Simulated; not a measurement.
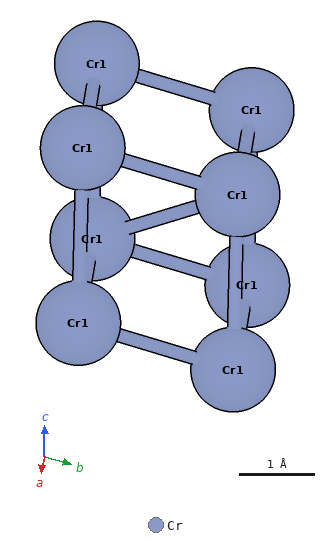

*The structure as given in the input (ball-and-stick view of the reduced cell, seen at an oblique angle; atoms are numbered from 1 in the order of the input).*

## Run report: Cr, single-point calculation

Cr (1 atom in the cell), computed with DFT, PBE, plane waves, PAW, no spin polarisation.

The structure derives from a Materials Project entry. Figures and captions count atoms from 1; the log counts them from 0 in places.

### The input
```yaml
crystal:
  lattice:
    - [3.8927050841, 2.572e-07, 0.0018624397]
    - [-1.9463523193, 3.3711816209, -0.0018624397]
    - [-1.9459427478, 1.1234905693, 0.8510549841]
  atoms:
    - { symbol: Cr, position: [0.0, 0.0, 0.0] }
basis:
  ecutwfc: 420
kpoints:
  mp_grid: { grid: [6, 6, 26], shift: [0.5, 0.5, 0.5] }
hamiltonian:
  xc: pbe
scf:
  occupations: { method: gaussian, width: 0.1 }
output:
  forces: true
  eigenvalues: true
  stress: true
```

Command:
```bash
dft run input.yaml --threads 4 --pin off --max-ram 8192MiB --backend cpu --events-out ev --progress --plain --runs-dir out
```

### Log
```
basis.fft_grid_basis auto: the FFT boxes are laid along the combinations [[1, 0, 1], [0, 1, -1], [0, 0, 1]] of the cell's own vectors, 2.404, 2.404 and 2.403 Å long. The dense box has 18×18×18 points. Along the cell's own vectors, as sized, it would have 27×27×18, 2.25 times as many. basis.fft_grid_basis: typed keeps the cell's own vectors: state it where this run's energies or levels are differenced outside the engine with another run's, or held beside a run that keeps those vectors.
Engine: dft, aarch64-unknown-linux-gnu
Pseudopotentials: kind: paw
Pseudopotential: Cr, paw, valence charge 14, recommended cutoff 420 eV (normal), Cr.paw
Functional definition: PBE
  parameter kappa = 0.804
  parameter beta = 0.06672455060314922
  exchange = pbe_x(kappa = kappa, mu = beta*pi^2/3)
  correlation = pbe_c(beta = beta)
Crystal: 1 atoms, lattice volume = 11.185 Å³
Basis set: ecut = 420 eV, 207 PW (Γ), FFT grids on a1+a3, a2−a3, a3, exchange–correlation on 36×36×36 points (8 copies of the dense FFT grid, shifted against one another)
Bands: 11, of which v1, the nominal top of the filled ones, is band 7 counted from 1 (6 counted from 0)
Symmetry: 4 space group operations
Space group: C2/m (ITA 12), of the structure as read, at distance tolerance 2.2e-5 Å
k-points: 273 of 936
Non-local potential: Cr, projectors of the file, l = 0: 3, l = 1: 2, l = 2: 3, l = 3: 1
PAW form: soft (Blöchl's): semilocal exchange-correlation on the pseudo side does not see the compensation charge
PAW one-centre angular grid: Cr, 590 points (default); XC on 64 Gauss nodes
Initial density: superposition of atomic densities (neutral atoms: chi_scale 0, normalization atom), corrected by the library's trained network
Initial wavefunctions: pseudopotential atomic-orbital guess
Functional: x = pbe(κ = 0.804, μ = 0.2195149727645171), c = pbe(β = 0.06672455060314922)
SCF iter   1: F=—  HF=-3377.704862 eV  |F-HF|=—  |Δ(HF+E_count)|=         —  Δρ=3.97e-3  dr2=5.08e-4  ethr=1.77e-3  ⟨swp⟩=3.9  Hψ=14798  notcnv=0
preconditioner: auto → none  [metal: Δε(μ)=0.040 eV  Ē_g=7.647 eV  σ=0.100 eV  W_gap=0.22  n_scr=0 (ndim 8)  ℏωp=27.2 eV  f_vac=0.000  D(μ)=0.49/eV (n_scr^D=0)]
SCF iter   2: F=—  HF=-3377.705098 eV  |F-HF|=—  |Δ(HF+E_count)|=   2.36e-4  Δρ=1.89e-3  dr2=8.89e-5  ethr=3.63e-6  ⟨swp⟩=1.0  Hψ=5229  notcnv=0
SCF iter   3: F=—  HF=-3377.705223 eV  |F-HF|=—  |Δ(HF+E_count)|=   1.25e-4  Δρ=1.01e-3  dr2=6.53e-5  ethr=6.35e-7  ⟨swp⟩=2.0  Hψ=4629  notcnv=0
SCF iter   4: F=—  HF=-3377.705216 eV  |F-HF|=—  |Δ(HF+E_count)|=   7.48e-6  Δρ=1.06e-4  dr2=2.92e-7  ethr=4.66e-7  ⟨swp⟩=2.6  Hψ=4526  notcnv=0
iter 5 did not close the SCF: its close was put off for the readings that it lacked (scf_convergence_deferred on its scf_iter line)
SCF iter   5: F=-3377.705216 eV  HF=-3377.705216 eV  |F-HF|=3.33e-9  |Δ(HF+E_count)|=   3.54e-7  Δρ=1.26e-5  dr2=1.13e-8  ethr=2.08e-9  ⟨swp⟩=1.9  Hψ=4400  notcnv=0
SCF iter   6: F=-3377.705216 eV  HF=-3377.705216 eV  |F-HF|=2.11e-10  |Δ(HF+E_count)|=  1.71e-10  Δρ=1.99e-6  dr2=2.62e-10  ethr=8.08e-11  ⟨swp⟩=2.1  Hψ=9129  notcnv=0
SCF 1 converged in 6 iterations: F = -3377.705216 eV  dr2 = 2.62e-10
  greatest PAW one-centre occupation: 1.000 electrons in one spin orbital (limit 2), on the Cr atom at site 0 (counted from 0), in its partial waves of l = 0
SCF converged after 6 iterations
Free energy (F): -3377.705216 eV
Harris-Foulkes:  -3377.705216 eV  (|F-HF|=2.11e-10)
Internal energy: -3377.702770 eV  (E = F + TS)
E sigma→0 (E₀):  -3377.703993 eV
Entropy (-TS):   -0.002446 eV (-2.446 meV/atom)
Fermi energy:    20.208618 eV
--- Per-component energies (eV) ---
  E_band       = -134.652044
  E_kinetic    = 344.515531
  E_local      = -1148.669330  (includes V_loc(G=0)·N_el)
  E_nonlocal   = 78.703942
  E_hartree    = 504.910916
  E_xc         = -140.629376
  E_vxc        = -179.479722  (∫ρ·V_xc dr)
  E_paw        = -1195.002142  (= ΣΔE_a)
  E_vpaw       = -239.545342  (= ΣTr[D̂ρ^β])
  E_aug_tail   = 0.000341  (compensation charges beyond the density's cutoff)
  E_ewald      = -1821.532653
  E_smearing   = -0.002446  (= −TS)
  E_closure    = -0.000000  (closes the sum)
  Σ components = -3377.705216   (vs F -3377.705216, Δ=0.00e0)
--- Forces (eV/Å), atoms counted from 1 ---
  atom   1  Cr    -0.00000000     0.00000000     0.00000000
  max |Σ_I F_I| component: 3.08e-33 eV/Å
--- Stress (GPa, compression-positive) ---
       14.371139      -0.343311       0.282229
       -0.343311      13.974718      -0.162945
        0.282229      -0.162945       0.505717
  P = ⅓ Tr σ = 9.6172 GPa (96.172 kbar)
--- Band table (eV; the first three rows and the last of 273) ---
  k-point 0: bands = ["-51.7150", "-22.5687", "-22.4748", "-22.4195", "12.5945", "18.8418", "19.0768", "19.7531", "21.2211", "21.4844", "41.3826"]
  k-point 1: bands = ["-51.6865", "-22.7157", "-22.5020", "-22.4241", "13.2701", "18.5925", "18.7992", "20.3045", "21.1086", "21.6285", "39.6736"]
  k-point 2: bands = ["-51.6381", "-22.9180", "-22.5757", "-22.4469", "14.4388", "18.2055", "18.4258", "21.1614", "21.2769", "21.7578", "37.4389"]
  k-point 272: bands = ["-51.4624", "-23.3682", "-22.9905", "-22.5120", "16.5284", "17.5873", "19.0769", "21.4349", "22.0270", "26.6173", "30.6619"]
```

### Key numbers

- outcome: converged
- space group (tolerance 0.01 Å): R-3m (166)
- electrons treated: 14
- free energy: −3377.7052 eV
- Fermi energy: 20.209 eV
- gap on the k-point mesh: none (metallic)
- pressure: 9.62 GPa
- largest force (length of the vector): under 0.001 eV/Å
- hardware: 4 threads of Arm Neoverse V1, 24 GiB of memory available, shared host
- wall time: 0.79 s (CPU time 2.6 s)
- peak memory: 0.3 GiB

### Remarks

Settings chosen away from the usual ones: kpoints.mp_grid.shift set to [0.5, 0.5, 0.5]; kpoints.mp_grid.grid set to [6, 6, 26] (from [9, 9, 39]). These settings are looser than, or depart from, a standard set-up, so the numbers are not reference values for this system. The run has no spin polarisation, so a magnetic state may lie lower.
